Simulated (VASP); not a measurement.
# CdSe (Cadmoselite): optical spectrum, part 2 of 2

What does the band structure of CdSe (Cadmoselite) give for its optical response? The cell is of the wurtzite type, one of the forms listed for this formula. Left out of this account: 1 further run (dielectric: left out by a picked rule on small gaps (direct gap under 1 eV, or under 0.5 eV with spin-orbit coupling)). The start is a cell from a database of measured crystal structures.

VASP 6.6.1, plane waves and PAW; the level of theory is named at each step.

So far, gap on the k-mesh (eV): step 2 (ground state) 0.699; step 3 (spectrum) 0.701.

The database entry behind the starting cell differs from later determinations by our own check (inner coordinate of an old entry), so it need not match the best structure at ambient conditions.

### Step 4. Spectrum at r2SCAN

This step: r2SCAN; plane waves and PAW (Cd, Se) (VASP 6.6.1).

The spectrum is made again with r2SCAN.

Input file INCAR:

```
SYSTEM = CdSe
PREC = Accurate
ENCUT = 400
EDIFF = 1E-07
NELM = 100
ISMEAR = 0
SIGMA = 0.05
LREAL = .FALSE.
ALGO = Normal
METAGGA = R2SCAN
LASPH = .TRUE.
NBANDS = 68
LWAVE = .FALSE.
LCHARG = .FALSE.
KPAR = 4
LOPTICS = .TRUE.
NEDOS = 2000
CSHIFT = 0.1
```

Input file POSCAR:

```
CdSe
1.0
    4.3000000000      0.0000000000      0.0000000000
   -2.1500000000      3.7239092363      0.0000000000
    0.0000000000      0.0000000000      7.0200000000
Cd Se
2 2
Direct
    0.6666666667      0.3333333333      0.5000000000
    0.3333333333      0.6666666667      0.0000000000
    0.6666666667      0.3333333333      0.8850000000
    0.3333333333      0.6666666667      0.3850000000
```

Input file KPOINTS:

```
Automatic mesh
0
Gamma
9 9 5
0 0 0
```

The projector-augmented-wave data sets are Cd and Se (PBE family, release 64).

Launch:

```sh
$ mpirun -np 4 vasp_std
```

What it wrote:

```text
[banner, memory and clock lines left out]
running    4 mpi-ranks, on    1 nodes
 distrk:  each k-point on    1 cores,    4 groups
 distr:  one band on    1 cores,    1 groups

 POSCAR found type information on POSCAR CdSe
 POSCAR found :  2 types and       4 ions
|                                                                             |
|               ----> ADVICE to this user running VASP <----                  |
|                                                                             |
|     You enforced a specific xc type in the INCAR file but a different       |
|     [... a line on the potential file left out ...]
|     I HOPE YOU KNOW WHAT YOU ARE DOING!                                     |
|                                                                             |

 LDA part: xc-table for (None), standard interpolation
 POSCAR, INCAR and KPOINTS ok, starting setup
 FFT: planning ... GRIDC
 FFT: planning ... GRID_SOFT
 FFT: planning ... GRID
 WAVECAR not read
 entering main loop
       N       E                     dE             d eps       ncg     rms          rms(c)
DAV:   1     0.204852655889E+03    0.20485E+03   -0.12236E+04  4896   0.396E+02
DAV:   2    -0.655683856483E+02   -0.27042E+03   -0.23898E+03  5632   0.146E+02
DAV:   3    -0.814470065912E+02   -0.15879E+02   -0.15683E+02  5740   0.389E+01
DAV:   4    -0.815299954281E+02   -0.82989E-01   -0.82965E-01  5616   0.292E+00
DAV:   5    -0.815303527247E+02   -0.35730E-03   -0.35728E-03  5604   0.161E-01    0.850E+00
DAV:   6    -0.718293931377E+02    0.97010E+01   -0.29221E+00  5156   0.112E+01    0.108E+01
DAV:   7    -0.717817064299E+02    0.47687E-01   -0.30284E-01  5608   0.186E+00    0.794E+00
DAV:   8    -0.717800730684E+02    0.16334E-02   -0.13323E-01  5308   0.160E+00    0.163E+00
DAV:   9    -0.717880795449E+02   -0.80065E-02   -0.14186E-02  5648   0.377E-01    0.320E-01
DAV:  10    -0.717886981040E+02   -0.61856E-03   -0.15648E-03  5296   0.199E-01    0.719E-02
DAV:  11    -0.717886959431E+02    0.21609E-05   -0.12651E-04  5724   0.599E-02    0.334E-02
DAV:  12    -0.717886970081E+02   -0.10650E-05   -0.12341E-05  5668   0.134E-02    0.242E-02
DAV:  13    -0.717887031827E+02   -0.61746E-05   -0.21495E-05  5260   0.222E-02    0.100E-02
DAV:  14    -0.717887032925E+02   -0.10977E-06   -0.69321E-07  5736   0.256E-03    0.584E-03
DAV:  15    -0.717887025771E+02    0.71546E-06   -0.11490E-07  5164   0.176E-03    0.319E-03
DAV:  16    -0.717887026156E+02   -0.38549E-07   -0.17598E-08  2868   0.503E-04
   1 F= -.71788703E+02 E0= -.71788703E+02  d E =-.206088E-11
 optical routines
 imaginary and real dielectric function
 direction            1
 direction            2
 direction            3
```

Run time: 2.4 min. Hardware: 4 MPI ranks of Intel Xeon Platinum 8259CL at 2.50GHz (Skylake/Cascade Lake), shared host; peak memory 1.4 GiB; 9.3 min of CPU time.

From OUTCAR (step 4):

```text
 Found     36 irreducible k-points:

   NELECT =      36.0000    total number of electrons

 E-fermi :   0.8514

 k-point     1 :       0.0000    0.0000    0.0000
  band No.  band energies     occupation
    ...
     14      -0.0869      2.00000
     15      -0.0869      2.00000
     16       0.6271      2.00000
     17       0.6388      2.00000
     18       0.6388      2.00000
     19       1.8250      0.00000
     20       3.2265      0.00000
     21       7.0307      0.00000
     22       7.0307      0.00000
     23       7.3153      0.00000
    ...

 k-point     2 :       0.1111    0.0000    0.0000
  band No.  band energies     occupation
    ...
     14      -0.6515      2.00000
     15      -0.2521      2.00000
     16      -0.1545      2.00000
     17       0.5372      2.00000
     18       0.5442      2.00000
     19       2.5774      0.00000
     20       3.7777      0.00000
     21       6.6029      0.00000
     22       7.2537      0.00000
     23       7.4634      0.00000
    ...

  Total        1.5061922      1.5061922      0.0288479      0.0000000      0.0000000      0.0000000
  in kB       21.4677400     21.4677400      0.4111695      0.0000000      0.0000000      0.0000000
  external PRESSURE =      14.4488832 kB  Pullay stress =       0.0000000 kB

 POSITION                                       TOTAL-FORCE (eV/Angst)
 -----------------------------------------------------------------------------------
      2.15000      1.24130      3.51000        -0.000000     -0.000000      0.286678
     -0.00000      2.48261      0.00000         0.000000      0.000000      0.286678
      2.15000      1.24130      6.21270        -0.000000      0.000000     -0.286678
     -0.00000      2.48261      2.70270         0.000000     -0.000000     -0.286678
 -----------------------------------------------------------------------------------
    total drift:                               -0.000000      0.000000      0.007502

  FREE ENERGIE OF THE ION-ELECTRON SYSTEM (eV)
  ---------------------------------------------------
  free  energy   TOTEN  =       -71.7887026156 eV

  energy  without entropy=      -71.7887026156  energy(sigma->0) =      -71.78870262

[... 10 parts as in an earlier step ...]

[... 5 further parts left out ...]
```

The PAW data sets were made with PBE, which is usual practice but a small mismatch for other functionals.

Numbers from this step:

| Quantity | Value |
| --- | --- |
| free energy (TOTEN) | -71.7887 eV |
| Fermi energy | 0.8514 eV |
| pressure | 1.445 GPa |
| gap on the k-mesh | 1.186 eV |
| least direct gap on the k-mesh | 1.186 eV |

The imaginary dielectric function has structure finer than the step of the table below, so its rows give means over 1 eV, whole bins alone (the curve runs from 0 to 25.0 eV). Peaks (eV: height): xx 2.0: 2.64, 3.5: 4.47, 4.3: 7.30, 5.0: 9.71, 5.5: 7.62, 6.7: 8.71, 7.9: 6.96; zz 3.4: 3.63, 4.1: 8.27, 4.6: 11.1, 5.0: 9.70, 5.6: 5.70, 6.8: 8.66, 7.9: 6.52.

Absorption under the direct gap is the tail of the CSHIFT broadening, and fine structure depends on the mesh. Imaginary dielectric function against photon energy; means over each step:

| photon energy (eV) | xx | zz |
| --- | --- | --- |
| 1 | 0.674 | 0.707 |
| 2 | 1.22 | 1.34 |
| 3 | 2.66 | 2.38 |
| 4 | 5.06 | 5.09 |
| 5 | 7.14 | 7.67 |
| 6 | 6.58 | 5.63 |
| 7 | 7.03 | 7.04 |
| 8 | 5.40 | 5.13 |
| 9 | 2.77 | 2.81 |
| 10 | 1.87 | 2.03 |
| 11 | 1.40 | 1.34 |
| 12 | 1.16 | 1.08 |
| 13 | 0.791 | 0.870 |
| 14 | 0.784 | 0.773 |
| 15 | 0.762 | 0.830 |
| 16 | 0.648 | 0.642 |
| 17 | 0.497 | 0.495 |
| 18 | 0.499 | 0.463 |
| 19 | 0.385 | 0.374 |
| 20 | 0.424 | 0.431 |
| 21 | 0.387 | 0.439 |
| 22 | 0.376 | 0.425 |
| 23 | 0.317 | 0.327 |
| 24 | 0.276 | 0.279 |

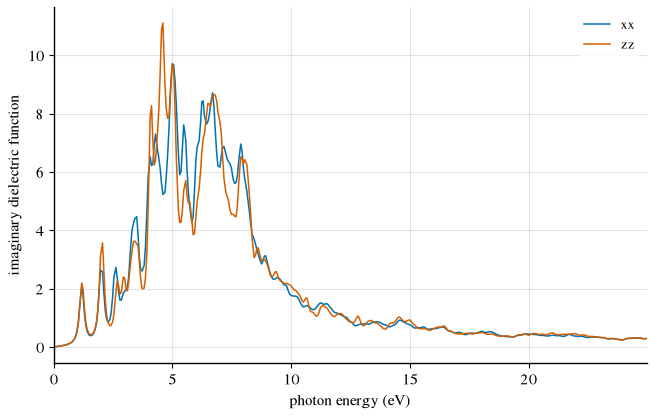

Imaginary dielectric function, plotted against photon energy.

Table of real dielectric function by photon energy:

| photon energy (eV) | xx | zz |
| --- | --- | --- |
| 0.0 | 6.59 | 6.56 |
| 2.5 | 8.05 | 7.38 |
| 5.0 | 5.35 | 2.80 |
| 7.5 | -0.778 | -0.517 |
| 10.0 | -1.24 | -1.14 |
| 12.5 | -0.477 | -0.297 |
| 15.0 | 0.00744 | 0.0122 |
| 17.5 | 0.334 | 0.301 |
| 20.0 | 0.464 | 0.519 |
| 22.5 | 0.500 | 0.456 |

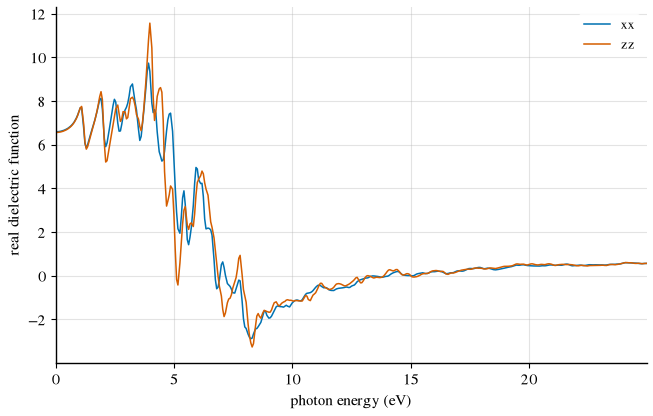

Real dielectric function against photon energy.

### Step 5. Spectrum at LDA

This step: LDA; plane waves and PAW (Cd, Se) (VASP 6.6.1).

The spectrum is made again with LDA.

INCAR: that of step 4 with these lines changed.

```diff
@@ -9,4 +9,3 @@
 ALGO = Normal
-METAGGA = R2SCAN
-LASPH = .TRUE.
+GGA = CA
 NBANDS = 68
```

POSCAR is that of step 4.

KPOINTS is that of step 4.

Launch:

```sh
$ mpirun -np 4 vasp_std
```

What it wrote:

```text
[banner, memory and clock lines left out]
running    4 mpi-ranks, on    1 nodes
 distrk:  each k-point on    1 cores,    4 groups
 distr:  one band on    1 cores,    1 groups

 POSCAR found type information on POSCAR CdSe
 POSCAR found :  2 types and       4 ions
 [... a notice as in an earlier step ...]

 LDA part: xc-table for (Slater(with rela. corr.)+CA(PZ))
 , standard interpolation
 POSCAR, INCAR and KPOINTS ok, starting setup
 FFT: planning ... GRIDC
 FFT: planning ... GRID_SOFT
 FFT: planning ... GRID
 WAVECAR not read
 entering main loop
       N       E                     dE             d eps       ncg     rms          rms(c)
DAV:   1     0.265478830563E+03    0.26548E+03   -0.11951E+04  4896   0.387E+02
DAV:   2     0.957774489774E+00   -0.26452E+03   -0.23335E+03  5632   0.142E+02
DAV:   3    -0.143621653343E+02   -0.15320E+02   -0.15127E+02  5736   0.376E+01
DAV:   4    -0.144407938725E+02   -0.78629E-01   -0.78605E-01  5624   0.281E+00
DAV:   5    -0.144410693992E+02   -0.27553E-03   -0.27552E-03  5604   0.142E-01    0.804E+00
DAV:   6    -0.136275352276E+02    0.81353E+00   -0.34218E-01  5856   0.540E+00    0.638E+00
DAV:   7    -0.135755136701E+02    0.52022E-01   -0.11892E-01  5680   0.104E+00    0.313E+00
DAV:   8    -0.135695183632E+02    0.59953E-02   -0.24376E-02  5456   0.709E-01    0.340E-01
DAV:   9    -0.135690730209E+02    0.44534E-03   -0.10188E-03  5816   0.182E-01    0.111E-01
DAV:  10    -0.135690381828E+02    0.34838E-04   -0.14854E-04  5420   0.355E-02    0.413E-02
DAV:  11    -0.135690436586E+02   -0.54757E-05   -0.10759E-05  5536   0.120E-02    0.787E-03
DAV:  12    -0.135690438753E+02   -0.21677E-06   -0.11611E-06  5608   0.368E-03    0.479E-03
DAV:  13    -0.135690439638E+02   -0.88503E-07   -0.12745E-07  5456   0.155E-03
   1 F= -.13569044E+02 E0= -.13569044E+02  d E =-.178885E-11
 optical routines
 imaginary and real dielectric function
 recalculating local potential from charge density
 direction            1
 direction            2
 direction            3
```

Wall time 36 s (4 MPI ranks); peak memory 1.4 GiB.

Parts of OUTCAR (step 5):

```text
   NELECT =      36.0000    total number of electrons

 E-fermi :   0.8536

 k-point     1 :       0.0000    0.0000    0.0000
  band No.  band energies     occupation
    ...
     14      -0.0948      2.00000
     15      -0.0948      2.00000
     16       0.6270      2.00000
     17       0.6402      2.00000
     18       0.6402      2.00000
     19       1.0966      0.00000
     20       2.5520      0.00000
     21       6.3647      0.00000
     22       6.3647      0.00000
     23       6.6225      0.00000
    ...

  Total       -0.7393030     -0.7393030     -1.9355938      0.0000000      0.0000000      0.0000000
  in kB      -10.5372765    -10.5372765    -27.5879961      0.0000000      0.0000000      0.0000000
  external PRESSURE =     -16.2208497 kB  Pullay stress =       0.0000000 kB

 POSITION                                       TOTAL-FORCE (eV/Angst)
 -----------------------------------------------------------------------------------
      2.15000      1.24130      3.51000         0.000000      0.000000      0.267199
     -0.00000      2.48261      0.00000        -0.000000      0.000000      0.267199
      2.15000      1.24130      6.21270         0.000000      0.000000     -0.267199
     -0.00000      2.48261      2.70270        -0.000000      0.000000     -0.267199
 -----------------------------------------------------------------------------------
    total drift:                               -0.000000     -0.000000      0.000076

  FREE ENERGIE OF THE ION-ELECTRON SYSTEM (eV)
  ---------------------------------------------------
  free  energy   TOTEN  =       -13.5690439638 eV

  energy  without entropy=      -13.5690439638  energy(sigma->0) =      -13.56904396

 plasma frequency squared (from intraband transitions) (eV^2)
  --------------------------------------------------------------------------------------
       0.000       0.000       0.000
       0.000       0.000       0.000
       0.000      -0.000       0.000

[... 9 parts as in an earlier step ...]

[... 7 further parts left out ...]
```

The PAW data sets were made with PBE, though LDA sets exist; this is a small mismatch.

Numbers from this step:

| Item | Value |
| --- | --- |
| free energy (TOTEN) | -13.57 eV |
| Fermi energy | 0.8536 eV |
| pressure | -1.622 GPa |
| gap on the k-mesh | 0.4564 eV |
| least direct gap on the k-mesh | 0.4564 eV |

The imaginary dielectric function has structure finer than the step of the table below, so its rows give means over 2 eV, whole bins alone (the curve runs from 0 to 25.0 eV). Peaks (eV: height): xx 0.4: 11.8, 1.4: 4.37, 2.9: 5.56, 3.7: 8.35, 4.4: 10.8, 4.9: 8.13, 6.1: 9.75; zz 0.5: 12.3, 3.5: 9.77, 4.0: 12.8, 4.4: 11.1, 4.9: 6.19, 6.1: 9.82, 7.4: 6.66.

Absorption under the direct gap is the tail of the CSHIFT broadening, and fine structure depends on the mesh. Table of imaginary dielectric function by photon energy; means over each step:

| photon energy (eV) | xx | zz |
| --- | --- | --- |
| 2 | 2.90 | 2.70 |
| 4 | 7.18 | 7.49 |
| 6 | 7.29 | 6.78 |
| 8 | 4.00 | 3.92 |
| 10 | 1.61 | 1.65 |
| 12 | 0.912 | 0.927 |
| 14 | 0.762 | 0.792 |
| 16 | 0.551 | 0.556 |
| 18 | 0.446 | 0.419 |
| 20 | 0.425 | 0.471 |
| 22 | 0.336 | 0.351 |

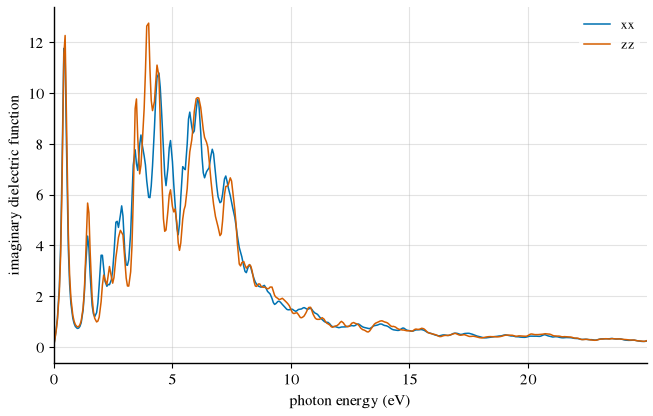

Imaginary dielectric function, plotted against photon energy.

Real dielectric function against photon energy:

| photon energy (eV) | xx | zz |
| --- | --- | --- |
| 0 | 13.6 | 13.6 |
| 1 | 7.46 | 7.36 |
| 2 | 8.75 | 8.75 |
| 3 | 6.83 | 7.15 |
| 4 | 5.85 | 4.59 |
| 5 | 1.54 | 1.90 |
| 6 | 2.07 | 2.69 |
| 7 | -1.21 | -0.785 |
| 8 | -2.68 | -2.10 |
| 9 | -1.67 | -1.29 |
| 10 | -0.878 | -1.21 |
| 11 | -0.806 | -0.784 |
| 12 | -0.337 | -0.141 |
| 13 | -0.125 | -0.136 |
| 14 | -0.0317 | -2.8e-5 |
| 15 | 0.0946 | 0.119 |
| 16 | 0.121 | 0.111 |
| 17 | 0.311 | 0.285 |
| 18 | 0.312 | 0.399 |
| 19 | 0.466 | 0.533 |
| 20 | 0.518 | 0.582 |
| 21 | 0.452 | 0.423 |
| 22 | 0.470 | 0.444 |
| 23 | 0.579 | 0.579 |
| 24 | 0.518 | 0.541 |

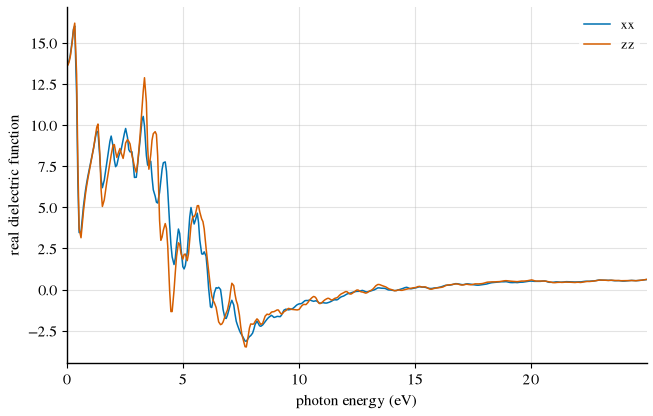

Real dielectric function, plotted against photon energy.

### Step 6. Outcome

| Item | Value |
| --- | --- |
| PBE, independent particles | eps xx at zero frequency 8.93, centre of weight of eps2 xx, over the range kept, at 7.04 eV, mesh 9×9×5 (not shown to be converged at so small a direct gap) |
| r2SCAN, independent particles | eps xx at zero frequency 6.59, centre of weight of eps2 xx, over the range kept, at 7.77 eV, mesh 9×9×5 |
| LDA, independent particles | eps xx at zero frequency 13.6, centre of weight of eps2 xx, over the range kept, at 6.62 eV, mesh 9×9×5 (not shown to be converged at so small a direct gap) |

Excitons and quasiparticle shifts are absent, so the onset can't be set against measurement and its shape can differ. Spin-orbit coupling is left out; with Cd and Se in the cell it can split or shift band edges, by an amount that depends on which atoms form them and isn't tested here. The atoms weren't relaxed and carry forces of up to 0.29 eV/Å at PBE in the first static run, so the numbers belong to the given coordinates, and a relaxation would change them.

[Lines on the potential files, build, host, timing and source positions are cut from VASP's logs without a mark.]

[Logs are printed without paths, hosts, clocks, repeated set-up lines and the standing remarks that a program may print on its own settings, such as how far it seeks lower states.]

[Hosts, paths, dates, database ids (printed as entryN), source tags and the programs' standing remarks are cut or masked in the printed files.]
